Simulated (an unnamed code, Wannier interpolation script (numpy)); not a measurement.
## Strain and the Hall conductivities of YRh

How sensitive is the Hall response of YRh to the lattice?

Program: the unnamed code. Level of theory: LDA, plane waves, spinors with spin–orbit coupling; Wannier interpolation. Results are calculated unless marked as measured.

## Step 1: Set-up

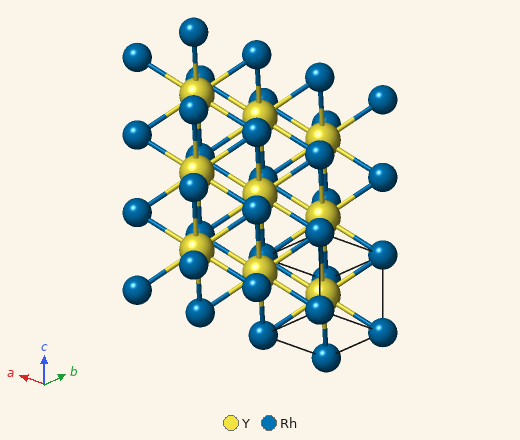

The starting structure, seen from a free direction (yttrium yellow, rhodium blue). 3×1×3 cells are drawn. Some periodic images of atoms are drawn too.

The cell is taken from the Crystallography Open Database. 

## Step 2: SCF on spinors, the unnamed code

A spin Hall current needs spin–orbit coupling here, so the states are spinors from the start. The run fixes the density and the energy scale for the windows of the Wannier step. A path through the zone is solved too, as a test for the model.

input.yaml reads:

```yaml
crystal:
  lattice:
    - [3.407, 0.0, 0.0]
    - [0.0, 3.407, 0.0]
    - [0.0, 0.0, 3.407]
  atoms:
    - { symbol: "Y", position: [0.5, 0.5, 0.5] }
    - { symbol: Rh, position: [0.0, 0.0, 0.0] }
kpoints:
  mp_grid: { grid: [6, 6, 6] }
  band_path:
    path:
      - [0.0, 0.0, 0.0]
      - [0.0, 0.5, 0.0]
      - [0.5, 0.5, 0.0]
      - [0.0, 0.0, 0.0]
      - [0.5, 0.5, 0.5]
      - [0.0, 0.5, 0.0]
    npoints: 15
scf:
  occupations: { method: fermi_dirac, width: 0.05 }
  n_extra_bands: 26
  max_iter: 120
hamiltonian:
  xc: lda
magnetization:
  noncollinear: true
  spin_orbit: true
output:
  write_bands: true
  eigenvalues: true
checkpoint:
  write: ck
```

The run is started by

```console
$ dft run input.yaml --threads 4 --pin off --max-ram 9216MiB --backend cpu --events-out ev --progress --plain --runs-dir out
```

Numbers of over 12 decimals in the logs are rounded to 6 here.

Log:

```text
scf.n_extra_bands = 26 over 28 filled bands (N_el = 28.0): the run solves 54 bands
Engine: dft, x86_64-unknown-linux-gnu
Pseudopotentials: kind: paw_fr
Pseudopotential: Y, paw_fr, valence charge 11, recommended cutoff 420 eV (normal), Y.paw#standard-fr
Pseudopotential: Rh, paw_fr, valence charge 17, recommended cutoff 420 eV (normal), Rh.paw#standard-fr
Functional definition: SPW92
[...]
k-point 0: bands = [... 24 lower, 13.6078, 13.6078, 13.8321, 13.8321, 17.5578, 17.5578, 17.5578, 17.5578, ... 22 higher]
  k-point 1: bands = [... 24 lower, 13.6306, 13.6306, 13.8472, 13.8472, 17.1433, 17.1433, 17.6458, 17.6458, ... 22 higher]
  k-point 2: bands = [... 24 lower, 13.6200, 13.6200, 13.9720, 13.9720, 16.2429, 16.2429, 16.9068, 16.9068, ... 22 higher]
  k-point 19: bands = [... 24 lower, 14.3872, 14.3872, 14.3872, 14.3872, 14.7236, 14.7236, 14.7236, 14.7236, ... 22 higher]
[key lines of the parts left out:]
SCF converged after 9 iterations
Magnetization: |M| = 0.0000 μB,  M = (+0.0000, +0.0000, +0.0000) μB
Free energy (F): -10028.209596 eV
Fermi energy:    15.351312 eV
```

The job ended after 4.8 s (4 threads of Intel Xeon Platinum 8488C (Sapphire Rapids), shared host; peak memory 0.64 GiB; 18 s of CPU time).

Read from the output:

```
Fermi energy : 15.35 eV
```

The run, held to time reversal, converged; its Fermi energy lies at 15.35 eV on this program's zero.

## Step 3: Wannier functions

The dense sums are done on a tight-binding model made from this coarse mesh. The frozen window covers the Fermi energy, where the model has to be best; the outer window reaches high to give the trial orbitals states to project on.

Trial orbitals: Y 5s, Y 5p, Y 4d, Rh 5s, Rh 5p and Rh 4d (36 spinor functions). The windows are counted from the Fermi energy of the run before: outer to 34.0 eV above it, frozen to 3.0 eV.

input.yaml, the sections that differ from step 2:

```yaml
kpoints:
  mp_grid: { grid: [6, 6, 6] }
checkpoint:
  read: ck
output:
  wannier:
    kmesh: [4, 4, 4]
    projections:
      - { species: "Y", l: s, shell: 5 }
      - { species: "Y", l: p, shell: 5 }
      - { species: "Y", l: d, shell: 4 }
      - { species: Rh, l: s, shell: 5 }
      - { species: Rh, l: p, shell: 5 }
      - { species: Rh, l: d, shell: 4 }
    seedname: w
    disentanglement: { window: [9.28, 49.37], frozen_window: [9.28, 18.35] }
# crystal, scf, hamiltonian, magnetization: as in step 2
```

Log:

```text
Y: the file doesn't list 5p, so it is added from the neutral free atom; the dataset's partial waves leave at most 1.2e-3 of an orbital's norm unspanned inside its sphere
Rh: the file doesn't list 5p, so it is added from the neutral free atom; the dataset's partial waves leave at most 1.1e-4 of an orbital's norm unspanned inside its sphere
[...]
Crystal: 2 atoms, lattice volume = 39.547 Å³
[...]
k-point 0: bands = [... 24 lower, 13.6078, 13.6078, 13.8321, 13.8321, 17.5578, 17.5578, 17.5578, 17.5578, ... 22 higher]
  k-point 1: bands = [... 24 lower, 13.6306, 13.6306, 13.8472, 13.8472, 17.1433, 17.1433, 17.6458, 17.6458, ... 22 higher]
  k-point 2: bands = [... 24 lower, 13.6200, 13.6200, 13.9720, 13.9720, 16.2429, 16.2429, 16.9068, 16.9068, ... 22 higher]
  k-point 19: bands = [... 24 lower, 14.3872, 14.3872, 14.3872, 14.3872, 14.7236, 14.7236, 14.7236, 14.7236, ... 22 higher]
[key lines of the parts left out:]
SCF converged after 3 iterations
Magnetization: |M| = 0.0000 μB,  M = (+0.0000, +0.0000, +0.0000) μB
Free energy (F): -10028.209596 eV
Fermi energy:    15.351318 eV
```

Run time: 10 s. Hardware: 4 threads; peak memory 0.84 GiB.

The run warns that some states missed the solver's threshold; the test on the path below shows whether that reached the model.

The run wrote the overlaps, projections and energies for the next step.

## Step 4: Berry-phase sums

Now the model is summed over the zone. Several meshes show the convergence; the finer ones use the symmetry of the state to skip equivalent points.

A script picks the subspace from the projections, lowers the spread by a short descent, and takes spin and orbital operators from the orthonormalised projections. Pairs of states closer than 0.02 eV are damped in the spin and orbital sums (the key broadening serves the optics alone). Meshes are rounded to multiples of the Wannier mesh, and the results are averaged over the point group, which imposes its zeros and equalities. The tops of the windows are set anew from the energies on the Wannier mesh. 

berry.in reads:

```
seed = w
model = projections
fermi_energy = 15.35131
temperature = 300
threads = 4
electrons = 12
meshes = 24 24 24  48 48 48  72 72 72
reduce_mesh = true
outer_window = 9.28 47.94
frozen_window = 9.28 18.35
subspace_iterations = 15
spread_steps = 150
start = atomic
broadening = 0.1
bands_file = bands.tsv
path = 0 0 0  0 0.5 0  0.5 0.5 0  0 0 0  0.5 0.5 0.5  0 0.5 0
check_window = 1.5
```

The run is started by

```console
$ python berry.py berry.in
```

Log:

```text
Wannier interpolation of Berry-phase quantities

 bands 86, functions 36, k-points 64 (4 4 4), neighbours 6
 states in the outer window: 60 to 68; frozen: 16 to 20
 subspace: Omega_I = 36.6988 A^2 after 15 iterations; least singular value of the projections 3.36e-02; spread descent 41 steps; share on the trial orbitals 0.9862
 total spread 58.6023 A^2
   n      centre (A)                     spread (A^2)
   1    1.7035    1.7035    1.7035     1.9858
   2    1.7035    1.7035    1.7035     1.9858
   3    1.7035    1.7035    1.7035     2.6106
   4    1.7035    1.7035    1.7035     2.6106
   5    1.7035    1.7035    1.7035     2.6118
   6    1.7035    1.7035    1.7035     2.6118
[...]
sums are averaged over 96 operations of the point group (48 with time reversal)
 Fermi level of the model for 12 electrons at 300 K: 15.3161 eV (-35 meV from the typed one)

 bands on the path within 1.5 eV of the Fermi level: miss against the run's own, r.m.s. 23.6 meV, largest 134 meV (654 levels)
 model ready after 9 s

 anomalous Hall conductivity at the Fermi level (S/cm)
   mesh            T = 0: yz          zx          xy    |  T: yz          zx          xy       seconds   points summed
   24   24   24          0.0         0.0         0.0  |         0.0         0.0         0.0      10.1     13824
   48   48   48          0.0         0.0         0.0  |         0.0         0.0         0.0       4.1      5376
   72   72   72          0.0         0.0         0.0  |         0.0         0.0         0.0      10.1     14080
 mesh 24 24 24: spin Hall z:xy x:yz y:zx    1240.3    1240.3    1240.3; orbital    1557.6    1557.6    1557.6; Nernst   0.000   0.000   0.000
 mesh 48 48 48: spin Hall z:xy x:yz y:zx    1533.4    1533.4    1533.4; orbital    1535.0    1535.0    1535.0; Nernst   0.000   0.000   0.000
 mesh 72 72 72: spin Hall z:xy x:yz y:zx    1257.9    1257.9    1257.9; orbital    1512.8    1512.8    1512.8; Nernst   0.000   0.000   0.000
 largest part removed by the averaging on the shifted mesh 24 24 24 (noise of model and mesh): ahc 0, shc 459, ohc 562

 at the Fermi level, T = 300 K: states below 12.000, density of states 0.976 /eV a cell
[...]
plasma energies xx yy zz (eV):    3.948    3.948    3.948
[...]
spin Hall conductivity ((hbar/e) S/cm); rows current, columns field
   x         0.0        0.0        0.0
             0.0        0.0     1257.9
             0.0    -1257.9        0.0
   y         0.0        0.0    -1257.9
             0.0        0.0        0.0
          1257.9        0.0        0.0
   z         0.0     1257.9        0.0
         -1257.9        0.0        0.0
             0.0        0.0        0.0
 orbital (atom-centred) Hall conductivity ((hbar/e) S/cm); rows current, columns field
   x         0.0        0.0        0.0
             0.0        0.0     1512.8
             0.0    -1512.8        0.0
   y         0.0        0.0    -1512.8
             0.0        0.0        0.0
          1512.8        0.0        0.0
   z         0.0     1512.8        0.0
         -1512.8        0.0        0.0
             0.0        0.0        0.0
[...]
done after 33 s
```

Wall time 33 s (4 threads); peak memory 0.33 GiB; 1.9 min of CPU time.

Counting electrons on the dense mesh moves the Fermi energy by -35 meV from the typed one; the mesh and smearing of the self-consistent run and the miss of the model all enter. All sums of the script use the moved value.

The model follows the run's bands within 1.5 eV of the Fermi energy to 24 meV r.m.s. and 134 meV at worst, inside the 50 and 400 meV that were set as limits.

On the meshes from coarse to fine the spin Hall component z:xy at 300 K reads 1240, 1533 and 1258 (hbar/e) S/cm. The last step changes it by about 22 %, so the sum is not converged.

T = 300 K, mesh [72, 72, 72]. Table of spin Hall conductivity, z:xy = x:yz = y:zx by shift of the Fermi energy, zero at the neutral filling:

```
shift of the Fermi energy (eV)  spin Hall conductivity, z:xy = x:yz = y:zx ((hbar/e) S/cm)
                         -1.50                                                         593
                         -1.25                                                         118
                         -1.00                                                        44.7
                         -0.75                                                         126
                         -0.50                                                         176
                         -0.25                                                         315
                          0.00                                                        1258
                          0.25                                                         335
                          0.50                                                         196
                          0.75                                                         180
                          1.00                                                         189
                          1.25                                                         155
                          1.50                                                         121
```

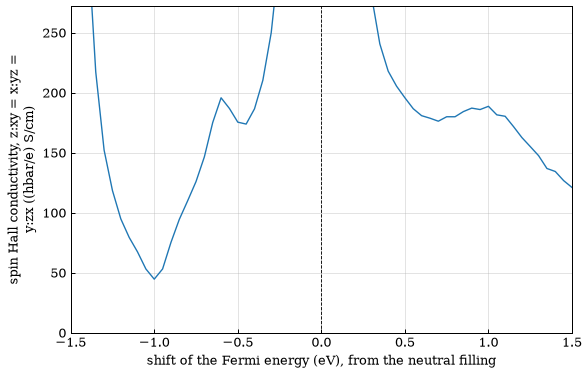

Spin Hall conductivity, z:xy = x:yz = y:zx, plotted against shift of the Fermi energy.

## Step 5: The state with spin–orbit coupling, the unnamed code

The cell is changed (volume strain -0.060, counted from the unstrained cell), and the chain is run anew.

The cell differs from the one that the last finished run ended in (a 3.407 → 3.337 Å, b 3.407 → 3.337 Å, c 3.407 → 3.337 Å).

input.yaml, the sections that differ from step 3:

```yaml
crystal:
  lattice:
    - [3.33744987, 0.0, 0.0]
    - [0.0, 3.33744987, 0.0]
    - [0.0, 0.0, 3.33744987]
  atoms:
    - { symbol: "Y", position: [0.5, 0.5, 0.5] }
    - { symbol: Rh, position: [0.0, 0.0, 0.0] }
kpoints:
  mp_grid: { grid: [6, 6, 6] }
  band_path:
    path:
      - [0.0, 0.0, 0.0]
      - [0.0, 0.5, 0.0]
      - [0.5, 0.5, 0.0]
      - [0.0, 0.0, 0.0]
      - [0.5, 0.5, 0.5]
      - [0.0, 0.5, 0.0]
    npoints: 15
output:
  write_bands: true
  eigenvalues: true
checkpoint:
  write: ck
# scf, hamiltonian, magnetization: as in step 3
```

The run is started by

```console
$ dft run input.yaml --threads 4 --pin off --max-ram 9216MiB --backend cpu --events-out ev --progress --plain --runs-dir out
```

Log:

```text
[...]
Crystal: 2 atoms, lattice volume = 37.174 Å³
Basis set: ecut = 420 eV, 739 PW (Γ)
Bands: 54, of which v1, the nominal top of the filled ones, is band 28 counted from 1 (27 counted from 0)
Symmetry: 48 space group operations + 48 with time reversal
[...]
k-points: 20 of 216
Projection manifold: j_resolved (fully-relativistic pseudo-atomic orbitals)
[...]
k-point 0: bands = [... 24 lower, 14.6570, 14.6570, 14.8825, 14.8825, 18.8395, 18.8395, 18.8395, 18.8395, ... 22 higher]
  k-point 1: bands = [... 24 lower, 14.6833, 14.6833, 14.9026, 14.9026, 18.3700, 18.3700, 18.9623, 18.9623, ... 22 higher]
  k-point 2: bands = [... 24 lower, 14.6793, 14.6793, 15.0446, 15.0446, 17.3609, 17.3609, 18.2766, 18.2766, ... 22 higher]
  k-point 19: bands = [... 24 lower, 15.4309, 15.4309, 15.4309, 15.4309, 15.8849, 15.8849, 15.8849, 15.8849, ... 22 higher]
[key lines of the parts left out:]
SCF converged after 9 iterations
Magnetization: |M| = 0.0000 μB,  M = (+0.0000, +0.0000, +0.0000) μB
Free energy (F): -10028.245884 eV
Fermi energy:    16.580233 eV
```

It took 4.5 s on 4 threads; peak memory 0.61 GiB; 16 s of CPU time.

This step gave:

| Property | Result |
| --- | --- |
| Fermi energy | 16.58 eV |

The run, held to time reversal, converged; its Fermi energy lies at 16.58 eV on this program's zero.

## Step 6: Overlaps and projections

The Wannier step is made anew for this run.

Trial orbitals: Y 5s, Y 5p, Y 4d, Rh 5s, Rh 5p and Rh 4d (36 spinor functions). The windows are counted from the Fermi energy of the run before: outer to 35.5 eV above it, frozen to 3.0 eV.

input.yaml, the sections that differ from step 5:

```yaml
kpoints:
  mp_grid: { grid: [6, 6, 6] }
checkpoint:
  read: ck
output:
  wannier:
    kmesh: [4, 4, 4]
    projections:
      - { species: "Y", l: s, shell: 5 }
      - { species: "Y", l: p, shell: 5 }
      - { species: "Y", l: d, shell: 4 }
      - { species: Rh, l: s, shell: 5 }
      - { species: Rh, l: p, shell: 5 }
      - { species: Rh, l: d, shell: 4 }
    seedname: w
    disentanglement: { window: [10.3, 52.04], frozen_window: [10.3, 19.58] }
# crystal, scf, hamiltonian, magnetization: as in step 5
```

Log:

```text
[...]
Crystal: 2 atoms, lattice volume = 37.174 Å³
Basis set: ecut = 420 eV, 739 PW (Γ)
Bands: 54, of which v1, the nominal top of the filled ones, is band 28 counted from 1 (27 counted from 0)
Symmetry: 48 space group operations + 48 with time reversal
[...]
k-points: 20 of 216
Projection manifold: j_resolved (fully-relativistic pseudo-atomic orbitals)
[...]
k-point 0: bands = [... 24 lower, 14.6570, 14.6570, 14.8824, 14.8824, 18.8395, 18.8395, 18.8395, 18.8395, ... 22 higher]
  k-point 1: bands = [... 24 lower, 14.6833, 14.6833, 14.9026, 14.9026, 18.3700, 18.3700, 18.9623, 18.9623, ... 22 higher]
  k-point 2: bands = [... 24 lower, 14.6792, 14.6792, 15.0445, 15.0445, 17.3609, 17.3609, 18.2765, 18.2765, ... 22 higher]
  k-point 19: bands = [... 24 lower, 15.4310, 15.4310, 15.4310, 15.4310, 15.8849, 15.8849, 15.8849, 15.8849, ... 22 higher]
[key lines of the parts left out:]
SCF converged after 3 iterations
Magnetization: |M| = 0.0000 μB,  M = (+0.0000, +0.0000, +0.0000) μB
Free energy (F): -10028.245884 eV
Fermi energy:    16.580196 eV
```

Run time: 9.9 s. Hardware: 4 threads; peak memory 0.83 GiB.

The run warns that some states missed the solver's threshold; the test on the path below shows whether that reached the model.

The run wrote the overlaps, projections and energies for the next step.

## Step 7: Berry-phase sums

The script again builds its own model from the overlaps and sums it.

berry.in reads:

```
seed = w
model = projections
fermi_energy = 16.58023
temperature = 300
threads = 4
electrons = 12
meshes = 24 24 24  52 52 52  76 76 76
reduce_mesh = true
outer_window = 10.3 50.00
frozen_window = 10.3 19.58
subspace_iterations = 15
spread_steps = 150
start = atomic
broadening = 0.05
bands_file = bands.tsv
path = 0 0 0  0 0.5 0  0.5 0.5 0  0 0 0  0.5 0.5 0.5  0 0.5 0
check_window = 1.5
```

The run is started by

```console
$ python berry.py berry.in
```

Log:

```text
Wannier interpolation of Berry-phase quantities

 bands 86, functions 36, k-points 64 (4 4 4), neighbours 6
 states in the outer window: 60 to 68; frozen: 16 to 20
 subspace: Omega_I = 36.1980 A^2 after 15 iterations; least singular value of the projections 2.69e-02; spread descent 140 steps; share on the trial orbitals 0.9859
 total spread 43.3043 A^2
   n      centre (A)                     spread (A^2)
   1    0.7257    1.6686    1.6687     1.4404
   2    1.6684    0.7257    1.6688     1.4404
   3    1.6688    1.6687    2.6117     1.4405
   4    1.6687    1.6688    2.6116     1.4406
   5    2.6117    1.6686    1.6687     1.4404
   6    0.7259    1.6687    1.6687     1.4405
[...]
sums are averaged over 96 operations of the point group (48 with time reversal)
 Fermi level of the model for 12 electrons at 300 K: 16.5336 eV (-47 meV from the typed one)

 bands on the path within 1.5 eV of the Fermi level: miss against the run's own, r.m.s. 48.9 meV, largest 263 meV (540 levels)
 model ready after 17 s

 anomalous Hall conductivity at the Fermi level (S/cm)
   mesh            T = 0: yz          zx          xy    |  T: yz          zx          xy       seconds   points summed
   24   24   24          0.0         0.0         0.0  |         0.0         0.0         0.0      11.4     13824
   52   52   52          0.0         0.0         0.0  |         0.0         0.0         0.0       4.9      5376
   76   76   76          0.0         0.0         0.0  |         0.0         0.0         0.0      12.4     14080
 mesh 24 24 24: spin Hall z:xy x:yz y:zx    1204.6    1204.6    1204.6; orbital    1944.7    1944.7    1944.7; Nernst   0.000   0.000   0.000
 mesh 52 52 52: spin Hall z:xy x:yz y:zx    1300.8    1300.8    1300.8; orbital    1903.7    1903.7    1903.7; Nernst   0.000   0.000   0.000
 mesh 76 76 76: spin Hall z:xy x:yz y:zx    1093.8    1093.8    1093.8; orbital    1816.4    1816.4    1816.4; Nernst   0.000   0.000   0.000
 largest part removed by the averaging on the shifted mesh 24 24 24 (noise of model and mesh): ahc 11, shc 316, ohc 733

 at the Fermi level, T = 300 K: states below 12.000, density of states 1.034 /eV a cell
[...]
plasma energies xx yy zz (eV):    4.203    4.203    4.203
[...]
spin Hall conductivity ((hbar/e) S/cm); rows current, columns field
   x         0.0        0.0        0.0
             0.0        0.0     1093.8
             0.0    -1093.8        0.0
   y         0.0        0.0    -1093.8
             0.0        0.0        0.0
          1093.8        0.0        0.0
   z         0.0     1093.8        0.0
         -1093.8        0.0        0.0
             0.0        0.0        0.0
 orbital (atom-centred) Hall conductivity ((hbar/e) S/cm); rows current, columns field
   x         0.0        0.0        0.0
             0.0        0.0     1816.4
             0.0    -1816.4        0.0
   y         0.0        0.0    -1816.4
             0.0        0.0        0.0
          1816.4        0.0        0.0
   z         0.0     1816.4        0.0
         -1816.4        0.0        0.0
             0.0        0.0        0.0
[...]
done after 46 s
```

Wall time 46 s (4 threads); peak memory 0.44 GiB; 2.3 min of CPU time.

Counting electrons on the dense mesh moves the Fermi energy by -47 meV from the typed one; the mesh and smearing of the self-consistent run and the miss of the model all enter. All sums of the script use the moved value.

The model follows the run's bands within 1.5 eV of the Fermi energy to 49 meV r.m.s. and 263 meV at worst, inside the 50 and 400 meV that were set as limits.

On the meshes from coarse to fine the spin Hall component z:xy at 300 K reads 1205, 1301 and 1094 (hbar/e) S/cm. The last step changes it by about 19 %, so the sum is not converged.

(Part 1 of 2 ends here.)

[Logs and program files are shortened in this print: banners, set-up blocks, solver, clock and traceback lines can be left out without a mark of their own.]

[Logs are printed without paths, hosts, clocks, repeated set-up lines and the standing remarks that a program may print on its own settings, such as how far it seeks lower states.]

[Hosts, paths, dates, database ids (printed as entryN), source tags and the programs' standing remarks are cut or masked in the printed files.]

[Where a cell is said to come from a database of computed structures, the database is the Materials Project.]

[Lattice constants of own cells that a recipe calls measured were typed without a cited source.]
